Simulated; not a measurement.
# Yb2P6Os: one candidate of a structure search, part 2 of 4

Aim: relax a trial structure of Yb2P6Os and see where it ends.

DFT PBE, scalar-relativistic, plane waves, PAW. Earlier steps stand in the parts before.

## Step 3: A loose first relaxation

input.yaml

```yaml
crystal:
  lattice:
    - [0.0, 4.43453006, 4.43453006]
    - [4.43453006, 0.0, 4.43453006]
    - [4.43453006, 4.43453006, 0.0]
  atoms:
    - { symbol: Yb, position: [0.25, 0.25, 0.25] }
    - { symbol: Yb, position: [0.75, 0.75, 0.75] }
    - { symbol: P, position: [0.74910033, 0.25089967, 0.74910033] }
    - { symbol: P, position: [0.25089967, 0.25089967, 0.74910033] }
    - { symbol: P, position: [0.74910033, 0.74910033, 0.25089967] }
    - { symbol: P, position: [0.25089967, 0.74910033, 0.25089967] }
    - { symbol: P, position: [0.25089967, 0.74910033, 0.74910033] }
    - { symbol: P, position: [0.74910033, 0.25089967, 0.25089967] }
    - { symbol: Os, position: [0.0, 0.0, 0.0] }
basis:
  ecutwfc: 420
kpoints:
  mp_grid: { grid: [4, 4, 4] }
hamiltonian:
  xc: pbe
scf:
  occupations: { method: gaussian, width: 0.1 }
  lower_state_search: "off"
output:
  forces: true
  stress: true
  eigenvalues: true
relax:
  adjacent_minimum: "off"
  f_tol: 0.04
  max_steps: 70
  cell: { stress_tol: 0.4 }
```

Started as:

```console
dft run input.yaml --threads 1 --pin off --max-ram 2048MiB --backend cpu --events-out ev --progress --plain --runs-dir out
```

What it wrote:

```text
Warning: RAYON_NUM_THREADS=1 ignored (pool sized by the plan → 1); use --threads N
Engine: dft, aarch64-unknown-linux-gnu
Pseudopotentials: kind: paw
Pseudopotential: Yb, paw, valence charge 24, recommended cutoff 420 eV (normal), Yb.paw
Pseudopotential: P, paw, valence charge 5, recommended cutoff 420 eV (normal), P.paw
Pseudopotential: Os, paw, valence charge 16, recommended cutoff 420 eV (normal), Os.paw
Functional definition: PBE
  parameter kappa = 0.804
  parameter beta = 0.06672455060314922
  exchange = pbe_x(kappa = kappa, mu = beta*pi^2/3)
  correlation = pbe_c(beta = beta)
Crystal: 9 atoms, lattice volume = 174.411 Å³
Basis set: ecut = 420 eV, 3479 PW (Γ), exchange–correlation on 90×90×90 points (8 copies of the dense FFT grid, shifted against one another)
Bands: 57, of which v1, the nominal top of the filled ones, is band 47 counted from 1 (46 counted from 0)
Symmetry: 48 space group operations
Space group: Fm-3m (ITA 225), of the structure as read, at distance tolerance 5.6e-5 Å
k-points: 8 of 64
Non-local potential: Yb, projectors of the file, l = 0: 3, l = 1: 2, l = 2: 2, l = 3: 3
Non-local potential: P, projectors of the file, l = 0: 2, l = 1: 2, l = 2: 2
Non-local potential: Os, projectors of the file, l = 0: 3, l = 1: 2, l = 2: 2, l = 3: 1
PAW form: soft (Blöchl's): semilocal exchange-correlation on the pseudo side does not see the compensation charge
PAW one-centre angular grid: Yb, 590 points (default); XC on 64 Gauss nodes
PAW one-centre angular grid: P, 110 points (default); XC on 64 Gauss nodes
PAW one-centre angular grid: Os, 590 points (default); XC on 64 Gauss nodes
Initial density: superposition of atomic densities (neutral atoms: chi_scale 0, normalization atom), corrected by the library's trained network
Initial wavefunctions: pseudopotential atomic-orbital guess
Functional: x = pbe(κ = 0.804, μ = 0.2195149727645171), c = pbe(β = 0.06672455060314922)
SCF iter   1: F=—  HF=-43508.727576 eV  |F-HF|=—  |Δ(HF+E_count)|=         —  Δρ=1.46e-2  dr2=4.92e-1  ethr=1.77e-3  ⟨swp⟩=7.2  Hψ=2116  notcnv=0
preconditioner: auto → Kerker (q_TF=auto, 2.461 Å⁻¹)  [metal: Δε(μ)=0.021 eV  Ē_g=8.367 eV  σ=0.100 eV  W_gap=0.12  n_scr=58 (ndim 8)  ℏωp=25.5 eV  f_vac=0.000  D(μ)=5.82/eV (n_scr^D=58)]
SCF iter   2: F=—  HF=-43508.694287 eV  |F-HF|=—  |Δ(HF+E_count)|=   3.33e-2  Δρ=5.04e-3  dr2=7.98e-2  ethr=5.23e-4  ⟨swp⟩=1.9  Hψ=614  notcnv=0
SCF iter   3: F=—  HF=-43508.685055 eV  |F-HF|=—  |Δ(HF+E_count)|=   9.23e-3  Δρ=1.56e-3  dr2=1.13e-2  ethr=8.49e-5  ⟨swp⟩=2.0  Hψ=613  notcnv=0
SCF iter   4: F=—  HF=-43508.684153 eV  |F-HF|=—  |Δ(HF+E_count)|=   9.01e-4  Δρ=6.56e-4  dr2=9.82e-4  ethr=1.21e-5  ⟨swp⟩=2.2  Hψ=627  notcnv=0
SCF iter   5: F=—  HF=-43508.684146 eV  |F-HF|=—  |Δ(HF+E_count)|=   6.85e-6  Δρ=2.26e-4  dr2=1.07e-4  ethr=1.04e-6  ⟨swp⟩=3.0  Hψ=858  notcnv=0
SCF iter   6: F=—  HF=-43508.684178 eV  |F-HF|=—  |Δ(HF+E_count)|=   3.13e-5  Δρ=6.75e-5  dr2=1.18e-5  ethr=1.13e-7  ⟨swp⟩=2.0  Hψ=797  notcnv=0
SCF iter   7: F=—  HF=-43508.684289 eV  |F-HF|=—  |Δ(HF+E_count)|=   1.11e-4  Δρ=7.19e-5  dr2=1.03e-5  ethr=1.26e-8  ⟨swp⟩=2.0  Hψ=810  notcnv=0
SCF iter   8: F=—  HF=-43508.684288 eV  |F-HF|=—  |Δ(HF+E_count)|=   4.91e-7  Δρ=6.68e-6  dr2=1.85e-7  ethr=1.10e-8  ⟨swp⟩=1.1  Hψ=433  notcnv=0
SCF iter   9: F=-43508.684288 eV  HF=-43508.684288 eV  |F-HF|=1.14e-7  |Δ(HF+E_count)|=   2.76e-8  Δρ=6.58e-6  dr2=8.71e-8  ethr=1.06e-10  ⟨swp⟩=13.8  Hψ=2730  notcnv=0
SCF 1 converged in 9 iterations: F = -43508.684288 eV  dr2 = 8.71e-8
relax step   1: F+E_penalty+E_count = -43508.68428827 eV  Δ(F+E_penalty+E_count) = +0.000e0 eV  max|allowed force component| = 3.260e0 eV/Å  Δτ_max = 0.0000 Å  P = +5.435 GPa  Ω = 174.411 Å³  (9 SCF iters, dr2 threshold 1.00e-7 eV, accepted)
Crystal: 9 atoms, lattice volume = 162.385 Å³
Basis set: ecut = 420 eV, 3143 PW (Γ), exchange–correlation on 90×90×90 points (8 copies of the dense FFT grid, shifted against one another)
Initial density: handed on by an earlier stage of this run
Initial wavefunctions: those handed on with the density
iter 1 solved again at ethr=6.22e-4 eV; its pass at ethr=3.10e-3 eV (dr2=5.85e-1 eV) is discarded
SCF iter   1: F=—  HF=-43510.663816 eV  |F-HF|=—  |Δ(HF+E_count)|=         —  Δρ=1.36e-2  dr2=5.91e-1  ethr=6.22e-4  ⟨swp⟩=1.6  Hψ=2682  notcnv=0
preconditioner: auto → Resta (q_TF=auto, 2.491 Å⁻¹)  ε∞=10.9  [insulator: Δε(μ)=0.164 eV  Ē_g=8.394 eV  σ=0.100 eV  W_gap=0.70  n_scr=50 (ndim 8)  ℏωp=26.4 eV  f_vac=0.000  D(μ)=5.10/eV (n_scr^D=26)  ε∞_Penn≈10.9]
SCF iter   2: F=—  HF=-43510.619487 eV  |F-HF|=—  |Δ(HF+E_count)|=   4.43e-2  Δρ=7.52e-3  dr2=1.73e-1  ethr=6.22e-4  ⟨swp⟩=1.2  Hψ=461  notcnv=0
SCF iter   3: F=—  HF=-43510.606294 eV  |F-HF|=—  |Δ(HF+E_count)|=   1.32e-2  Δρ=1.07e-3  dr2=1.40e-3  ethr=1.84e-4  ⟨swp⟩=2.0  Hψ=696  notcnv=0
SCF iter   4: F=—  HF=-43510.606541 eV  |F-HF|=—  |Δ(HF+E_count)|=   2.46e-4  Δρ=3.79e-4  dr2=2.03e-4  ethr=1.49e-6  ⟨swp⟩=2.5  Hψ=851  notcnv=0
SCF iter   5: F=—  HF=-43510.606648 eV  |F-HF|=—  |Δ(HF+E_count)|=   1.07e-4  Δρ=7.72e-5  dr2=1.15e-5  ethr=2.16e-7  ⟨swp⟩=1.9  Hψ=609  notcnv=0
SCF iter   6: F=—  HF=-43510.606650 eV  |F-HF|=—  |Δ(HF+E_count)|=   2.30e-6  Δρ=2.31e-5  dr2=9.49e-7  ethr=9.57e-10  ⟨swp⟩=9.8  Hψ=2828  notcnv=0
SCF iter   7: F=-43510.606650 eV  HF=-43510.606650 eV  |F-HF|=3.02e-7  |Δ(HF+E_count)|=   2.10e-8  Δρ=3.81e-6  dr2=2.57e-8  ethr=9.57e-10  ⟨swp⟩=6.8  Hψ=2158  notcnv=0
SCF 2 converged in 7 iterations: F = -43510.606650 eV  dr2 = 2.57e-8
relax step   2: F+E_penalty+E_count = -43510.60664953 eV  Δ(F+E_penalty+E_count) = -1.922e0 eV  max|allowed force component| = 4.198e-1 eV/Å  Δτ_max = 0.1946 Å  P = -0.570 GPa  Ω = 162.385 Å³  energy of the carried Pulay correction = +2.877e-3 eV  (7 SCF iters, dr2 threshold 9.00e-7 eV, accepted)
Crystal: 9 atoms, lattice volume = 156.309 Å³
Basis set: ecut = 420 eV, 3119 PW (Γ), exchange–correlation on 90×90×90 points (8 copies of the dense FFT grid, shifted against one another)
iter 1 solved again at ethr=2.95e-5 eV; its pass at ethr=3.10e-3 eV (dr2=2.77e-2 eV) is discarded
SCF iter   1: F=—  HF=-43510.642399 eV  |F-HF|=—  |Δ(HF+E_count)|=         —  Δρ=4.59e-3  dr2=2.62e-2  ethr=2.95e-5  ⟨swp⟩=2.0  Hψ=2631  notcnv=0
preconditioner: auto → Resta (q_TF=auto, 2.507 Å⁻¹)  ε∞=11.0  [insulator: Δε(μ)=0.178 eV  Ē_g=8.496 eV  σ=0.100 eV  W_gap=0.76  n_scr=50 (ndim 8)  ℏωp=26.9 eV  f_vac=0.000  D(μ)=5.35/eV (n_scr^D=50)  ε∞_Penn≈11.0]
SCF iter   2: F=—  HF=-43510.640510 eV  |F-HF|=—  |Δ(HF+E_count)|=   1.89e-3  Δρ=2.14e-3  dr2=5.58e-3  ethr=2.79e-5  ⟨swp⟩=1.0  Hψ=456  notcnv=0
SCF iter   3: F=—  HF=-43510.640229 eV  |F-HF|=—  |Δ(HF+E_count)|=   2.81e-4  Δρ=4.25e-4  dr2=2.61e-4  ethr=5.93e-6  ⟨swp⟩=1.5  Hψ=470  notcnv=0
SCF iter   4: F=—  HF=-43510.640414 eV  |F-HF|=—  |Δ(HF+E_count)|=   1.84e-4  Δρ=1.48e-4  dr2=2.68e-5  ethr=2.78e-7  ⟨swp⟩=2.0  Hψ=814  notcnv=0
SCF iter   5: F=—  HF=-43510.640415 eV  |F-HF|=—  |Δ(HF+E_count)|=   8.29e-7  Δρ=1.01e-4  dr2=2.05e-5  ethr=2.85e-8  ⟨swp⟩=2.0  Hψ=823  notcnv=0
SCF iter   6: F=—  HF=-43510.640413 eV  |F-HF|=—  |Δ(HF+E_count)|=   1.79e-6  Δρ=3.52e-5  dr2=2.02e-6  ethr=2.18e-8  ⟨swp⟩=1.8  Hψ=525  notcnv=0
SCF iter   7: F=-43510.640412 eV  HF=-43510.640412 eV  |F-HF|=4.30e-8  |Δ(HF+E_count)|=   3.00e-7  Δρ=6.00e-6  dr2=6.01e-8  ethr=9.57e-10  ⟨swp⟩=7.8  Hψ=2385  notcnv=0
SCF 3 converged in 7 iterations: F = -43510.640412 eV  dr2 = 6.01e-8
relax step   3: F+E_penalty+E_count = -43510.64041240 eV  Δ(F+E_penalty+E_count) = -3.376e-2 eV  max|allowed force component| = 6.247e-2 eV/Å  Δτ_max = 0.0445 Å  P = +1.549 GPa  Ω = 156.309 Å³  energy of the carried Pulay correction = +4.411e-3 eV  (7 SCF iters, dr2 threshold 9.00e-7 eV, accepted)
Crystal: 9 atoms, lattice volume = 159.192 Å³
iter 1 solved again at ethr=9.38e-6 eV; its pass at ethr=3.10e-3 eV (dr2=8.81e-3 eV) is discarded
SCF iter   1: F=—  HF=-43510.656265 eV  |F-HF|=—  |Δ(HF+E_count)|=         —  Δρ=2.46e-3  dr2=7.83e-3  ethr=9.38e-6  ⟨swp⟩=2.0  Hψ=2445  notcnv=0
preconditioner: auto → Resta (q_TF=auto, 2.499 Å⁻¹)  ε∞=10.9  [insulator: Δε(μ)=0.190 eV  Ē_g=8.468 eV  σ=0.100 eV  W_gap=0.78  n_scr=50 (ndim 8)  ℏωp=26.7 eV  f_vac=0.000  D(μ)=4.99/eV (n_scr^D=26)  ε∞_Penn≈10.9]
SCF iter   2: F=—  HF=-43510.655552 eV  |F-HF|=—  |Δ(HF+E_count)|=   7.13e-4  Δρ=9.96e-4  dr2=1.23e-3  ethr=8.33e-6  ⟨swp⟩=1.1  Hψ=495  notcnv=0
SCF iter   3: F=—  HF=-43510.655477 eV  |F-HF|=—  |Δ(HF+E_count)|=   7.57e-5  Δρ=1.89e-4  dr2=5.12e-5  ethr=1.31e-6  ⟨swp⟩=1.6  Hψ=584  notcnv=0
SCF iter   4: F=—  HF=-43510.655595 eV  |F-HF|=—  |Δ(HF+E_count)|=   1.18e-4  Δρ=5.19e-5  dr2=3.80e-6  ethr=5.45e-8  ⟨swp⟩=2.0  Hψ=792  notcnv=0
SCF iter   5: F=—  HF=-43510.655596 eV  |F-HF|=—  |Δ(HF+E_count)|=   1.20e-6  Δρ=2.63e-5  dr2=9.77e-7  ethr=4.04e-9  ⟨swp⟩=2.0  Hψ=830  notcnv=0
SCF iter   6: F=-43510.655596 eV  HF=-43510.655596 eV  |F-HF|=3.10e-8  |Δ(HF+E_count)|=   8.13e-8  Δρ=5.73e-6  dr2=3.73e-8  ethr=9.57e-10  ⟨swp⟩=6.8  Hψ=2274  notcnv=0
SCF 4 converged in 6 iterations: F = -43510.655596 eV  dr2 = 3.73e-8
relax step   4: F+E_penalty+E_count = -43510.65559570 eV  Δ(F+E_penalty+E_count) = -1.518e-2 eV  max|allowed force component| = 7.998e-3 eV/Å  Δτ_max = 0.0099 Å  P = +0.021 GPa  Ω = 159.192 Å³  energy of the carried Pulay correction = +3.676e-3 eV  (6 SCF iters, dr2 threshold 9.00e-7 eV, accepted)
Initial wavefunctions: pseudopotential atomic-orbital guess (no wavefunctions were taken with the density)
iter 1 solved again at ethr=6.03e-7 eV; its pass at ethr=3.10e-3 eV (dr2=5.67e-4 eV) is discarded
SCF iter   1: F=—  HF=-43510.652857 eV  |F-HF|=—  |Δ(HF+E_count)|=         —  Δρ=1.04e-4  dr2=2.70e-6  ethr=6.03e-7  ⟨swp⟩=3.1  Hψ=3206  notcnv=0
preconditioner: auto → Resta (q_TF=auto, 2.499 Å⁻¹)  ε∞=10.9  [insulator: Δε(μ)=0.185 eV  Ē_g=8.457 eV  σ=0.100 eV  W_gap=0.77  n_scr=50 (ndim 8)  ℏωp=26.7 eV  f_vac=0.000  D(μ)=5.04/eV (n_scr^D=26)  ε∞_Penn≈10.9]
SCF iter   2: F=—  HF=-43510.652963 eV  |F-HF|=—  |Δ(HF+E_count)|=   1.06e-4  Δρ=6.06e-5  dr2=1.76e-6  ethr=2.87e-9  ⟨swp⟩=2.8  Hψ=874  notcnv=0
SCF iter   3: F=—  HF=-43510.652964 eV  |F-HF|=—  |Δ(HF+E_count)|=   3.10e-7  Δρ=7.49e-6  dr2=3.94e-8  ethr=1.87e-9  ⟨swp⟩=2.0  Hψ=828  notcnv=0
SCF iter   4: F=—  HF=-43510.652964 eV  |F-HF|=—  |Δ(HF+E_count)|=   4.25e-8  Δρ=1.79e-6  dr2=1.81e-9  ethr=4.19e-11  ⟨swp⟩=2.0  Hψ=833  notcnv=0
iter 5 did not close the SCF: its close was put off for the readings that it lacked (scf_convergence_deferred on its scf_iter line)
SCF iter   5: F=-43510.652964 eV  HF=-43510.652964 eV  |F-HF|=3.09e-9  |Δ(HF+E_count)|=  8.44e-10  Δρ=5.39e-7  dr2=4.91e-10  ethr=1.93e-12  ⟨swp⟩=2.8  Hψ=986  notcnv=0
SCF iter   6: F=-43510.652964 eV  HF=-43510.652964 eV  |F-HF|=2.76e-10  |Δ(HF+E_count)|=  4.37e-11  Δρ=1.67e-7  dr2=5.36e-11  ethr=1.00e-12  ⟨swp⟩=5.0  Hψ=1872  notcnv=0
SCF 5 converged in 6 iterations: F = -43510.652964 eV  dr2 = 5.36e-11
relax step   5: F+E_penalty+E_count = -43510.65296355 eV  Δ(F+E_penalty+E_count) = +2.632e-3 eV  max|allowed force component| = 7.888e-3 eV/Å  Δτ_max = 0.0000 Å  P = +0.006 GPa  Ω = 159.192 Å³  stress off target by 5.98e-3 GPa  SCF on the basis re-selected at this cell (its energy is not comparable with the rows above)  (6 SCF iters)
basis re-selected at this cell: Δ(F+E_penalty+E_count) = +2.632e-3 eV, ΔP = -0.015 GPa vs the last step (what re-selecting the basis moved, of the pressure what is left beyond the Pulay correction that the steps carried, after the strain that the cell walked since its last selection, with what the two solves' SCF thresholds leave and, on support functions, any second-order correction that the steps lacked; it is no measure of the basis error at this ecutwfc). This SCF's stress stands 5.98e-3 GPa from its target on what of the cell is left free (relax.cell.stress_tol is 4.00e-1 GPa) and its largest allowed force component is 7.89e-3 eV/Å (relax.f_tol is 4.00e-2 eV/Å): within both
SCF converged after 6 iterations
Free energy (F): -43510.652964 eV
Harris-Foulkes:  -43510.652964 eV  (|F-HF|=2.76e-10)
Internal energy: -43510.627750 eV  (E = F + TS)
E sigma→0 (E₀):  -43510.640357 eV
Entropy (-TS):   -0.025214 eV (-2.802 meV/atom)
Fermi energy:    13.187508 eV
--- Per-component energies (eV) ---
  E_band       = 44.289860
  E_kinetic    = 1700.104595
  E_local      = -14575.041855  (includes V_loc(G=0)·N_el)
  E_nonlocal   = 1287.492169
  E_hartree    = 6350.037419
  E_xc         = -966.921558
  E_vxc        = -1062.031553  (∫ρ·V_xc dr)
  E_paw        = -27126.992390  (= ΣΔE_a)
  E_vpaw       = -6.307321  (= ΣTr[D̂ρ^β])
  E_aug_tail   = -0.000031  (compensation charges beyond the density's cutoff)
  E_ewald      = -10179.306098
  E_smearing   = -0.025214  (= −TS)
  E_closure    = 0.000000  (closes the sum)
  Σ components = -43510.652964   (vs F -43510.652964, Δ=0.00e0)
--- Forces (eV/Å), atoms counted from 1 ---
  atom   1  Yb     0.00000000     0.00000000     0.00000000
  atom   2  Yb     0.00000000    -0.00000000    -0.00000000
  atom   3  P     -0.00000000     0.00788806    -0.00000000
  atom   4  P     -0.00000000    -0.00000000    -0.00788806
  atom   5  P      0.00000000     0.00000000     0.00788806
  atom   6  P      0.00000000    -0.00788806     0.00000000
  atom   7  P      0.00788806    -0.00000000    -0.00000000
  atom   8  P     -0.00788806     0.00000000     0.00000000
  atom   9  Os     0.00000000    -0.00000000     0.00000000
  max |Σ_I F_I| component: 4.68e-17 eV/Å
--- Stress (GPa, compression-positive) ---
        0.005976      -0.000000       0.000000
       -0.000000       0.005976       0.000000
        0.000000       0.000000       0.005976
  P = ⅓ Tr σ = 0.0060 GPa (0.060 kbar)
--- Band table (eV; the first three rows and the last of 8) ---
  k-point 0: bands = ["-73.1294", "-38.4516", "-38.4496", "-32.6384", "-32.6384", "-32.6384", "-10.8311", "-10.8311", "-10.8311", "-10.7906", "-10.7906", "-10.7906", "-0.9787", "2.5529", "2.5529", "2.5529", "3.6480", "3.6480", "5.3009", "7.4689", "7.4689", "7.4689", "8.4031", "8.4031", "8.4031", "10.5450", "10.5450", "11.4938", "11.4938", "11.4938", "12.0593", "12.0593", "12.0593", "12.5354", "12.5354", "12.5354", "12.5696", "12.5794", "12.5949", "12.5949", "12.5949", "12.6449", "12.6449", "12.6449", "13.3646", "13.3646", "13.3646", "13.6159", "13.7838", "15.2285", "15.2285", "15.2285", "15.4302", "15.4302", "16.0269", "16.0269", "16.0269"]
  k-point 1: bands = ["-73.1294", "-38.4513", "-38.4498", "-32.6384", "-32.6384", "-32.6384", "-10.8280", "-10.8258", "-10.8258", "-10.8002", "-10.7971", "-10.7971", "-0.6655", "1.7758", "2.4885", "2.4885", "3.7911", "3.7911", "6.1479", "7.6190", "7.7021", "7.7631", "7.7631", "8.1855", "8.1855", "10.3085", "10.3085", "11.1298", "11.1670", "11.1670", "12.1735", "12.3944", "12.3944", "12.5086", "12.5356", "12.5356", "12.5819", "12.5917", "12.5932", "12.5932", "12.5995", "12.6419", "12.6567", "12.6567", "13.1171", "13.1171", "13.5031", "14.0505", "14.6440", "14.6731", "14.6731", "14.8397", "15.0785", "15.0785", "15.3881", "16.1784", "16.1784"]
  k-point 2: bands = ["-73.1294", "-38.4506", "-38.4506", "-32.6384", "-32.6384", "-32.6384", "-10.8185", "-10.8162", "-10.8129", "-10.8129", "-10.8112", "-10.8112", "-0.1426", "0.9609", "2.4361", "2.4361", "3.9228", "3.9228", "6.6448", "6.9015", "7.9507", "7.9507", "8.7070", "8.7070", "8.8653", "8.8653", "9.3346", "9.4512", "12.0649", "12.0649", "12.3273", "12.4087", "12.4087", "12.4450", "12.5478", "12.5478", "12.5793", "12.5944", "12.6009", "12.6009", "12.6099", "12.6241", "12.7365", "12.7365", "12.8694", "12.8694", "13.4857", "13.7618", "13.7618", "13.7959", "14.6752", "15.2747", "15.2747", "15.5619", "15.6865", "16.3045", "16.3045"]
  k-point 7: bands = ["-73.1294", "-38.4506", "-38.4506", "-32.6384", "-32.6384", "-32.6384", "-10.8500", "-10.8485", "-10.8134", "-10.8134", "-10.7815", "-10.7810", "-0.0018", "1.5531", "2.1201", "2.1201", "3.0392", "3.9612", "7.1636", "7.6166", "7.6166", "7.7184", "8.9063", "8.9063", "9.0973", "9.6120", "10.7460", "10.7460", "10.9017", "10.9716", "11.0945", "11.0945", "12.4476", "12.4981", "12.5711", "12.5711", "12.5783", "12.5804", "12.5939", "12.6188", "12.6236", "12.6236", "12.6417", "12.6417", "12.6437", "12.6683", "12.8556", "13.0227", "13.3965", "13.3965", "14.5122", "14.5122", "14.8323", "15.2579", "16.7055", "17.0147", "17.4333"]
--- Relaxed structure (4 steps of the walk, 4 accepted, 1 SCFs on fresh bases) ---
  F+E_penalty+E_count = -43510.65296355 eV   max|allowed force component| = 7.888e-3 eV/Å   (the final SCF, on the basis selected at the relaxed cell)
  cell:  # Å, volume = 159.1917 Å³
    - [8.598438118150737e-35, 4.301601005933245, 4.301601005933245]
    - [4.301601005933245, 2.404378896758664e-34, 4.301601005933245]
    - [4.301601005933245, 4.301601005933245, -3.678221686246504e-34]
  atoms:
    - { symbol: Yb, position: [0.25, 0.25, 0.25] }
    - { symbol: Yb, position: [0.7500000000000001, 0.7500000000000001, 0.7500000000000001] }
    - { symbol: P, position: [0.7232537784656107, 0.2767462215343893, 0.7232537784656108] }
    - { symbol: P, position: [0.27674622153438944, 0.27674622153438944, 0.7232537784656106] }
    - { symbol: P, position: [0.7232537784656107, 0.7232537784656107, 0.2767462215343893] }
    - { symbol: P, position: [0.27674622153438944, 0.7232537784656106, 0.27674622153438944] }
    - { symbol: P, position: [0.2767462215343893, 0.7232537784656107, 0.7232537784656108] }
    - { symbol: P, position: [0.7232537784656106, 0.27674622153438944, 0.27674622153438944] }
    - { symbol: Os, position: [-8.693009192785229e-19, -5.215805515671123e-19, 6.954407354228181e-19] }
```

Run time: 37 s. Hardware: 1 thread of Arm Neoverse V1, shared host; peak memory 0.48 GiB.

Step by step:

| step | E - E(step 1) (eV/cell) | largest force component (eV/Å) | pressure (GPa) | volume (Å³) |
| --- | --- | --- | --- | --- |
| 1 | 0.0000 | 3.2602 | 5.44 | 174.41 |
| 2 | -1.9224 | 0.4198 | -0.57 | 162.38 |
| 3 | -1.9561 | 0.0625 | 1.55 | 156.31 |
| 4 | -1.9713 | 0.0080 | 0.02 | 159.19 |
| 5 | -1.9687 | 0.0079 | 0.01 | 159.19 |

Step 1 is the start. Step 5 repeats the geometry before it on a plane-wave basis chosen anew for that cell, so its energy need not be comparable with the rows above.

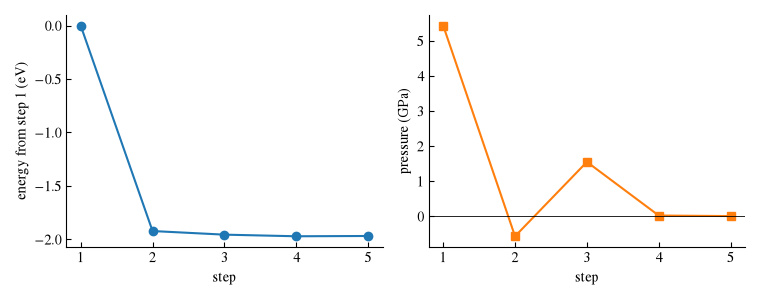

Energy and pressure along the relaxation.

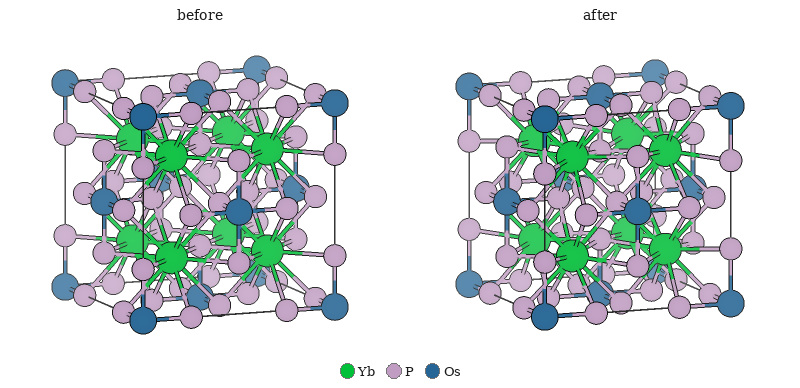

Before and after, at one scale.

Lengths and angles in the start's conventional setting:

|  | before | after | change |
| --- | --- | --- | --- |
| a (Å) | 8.869 | 8.603 | -3.0 % |
| b (Å) | 8.869 | 8.603 | -3.0 % |
| c (Å) | 8.869 | 8.603 | -3.0 % |
| volume (Å³/atom) | 19.38 | 17.69 | -8.7 % |
| shortest distance (Å) | 2.225 | 2.381 | +7.0 % |
| space group (0.01 Å) | Fm-3m | Fm-3m | same |

The run keeps the 48 symmetry operations of the start, so it could not have lowered the symmetry.

(Continued in part 3 of 4.)
